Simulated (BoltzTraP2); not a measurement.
# SnS: the thermopower peaks and the band gap

SnS (space group Pnma, No. 62), with a = 11.200 Å, b = 3.987 Å and c = 4.334 Å. Bands from the unnamed code with PBE and spin–orbit coupling, interpolated and summed by BoltzTraP2 with a constant relaxation time.

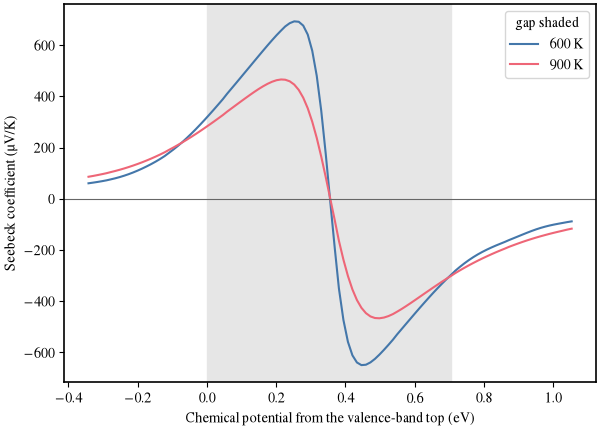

At 600 K S reaches 693 µV/K on the hole side of the gap and −650 µV/K on the electron side. It passes through zero at 0.36 eV, where the parts of holes and electrons cancel, close to the middle of the gap. The rule of Goldsmid and Sharp, E_g ≈ 2e|S|T at the largest |S|, gives 0.83 eV; the gap of these bands is 0.70 eV. PBE tends to make gaps too small, and the peaks with them.

Unless a measurement is named, the values are calculated.

Measured cost of this study's runs, whether or not they are used above (PBE, spin-orbit, SnS, 8 atoms), all on 4 threads of Arm Neoverse V2, shared host:

| program | run | k-mesh | cutoff | dense mesh | wall time |
| --- | --- | --- | --- | --- | --- |
| unnamed code | SCF | 4×8×6 | 420 eV | – | 69 s |
| unnamed code | SCF, dense-mesh levels and bands, from a saved state | 4×8×6 | 420 eV | 4×12×10 | 6.4 min |
| BoltzTraP2 | BoltzTraP2 interpolation and integration | – | – | 4×12×10 | 3.3 s |
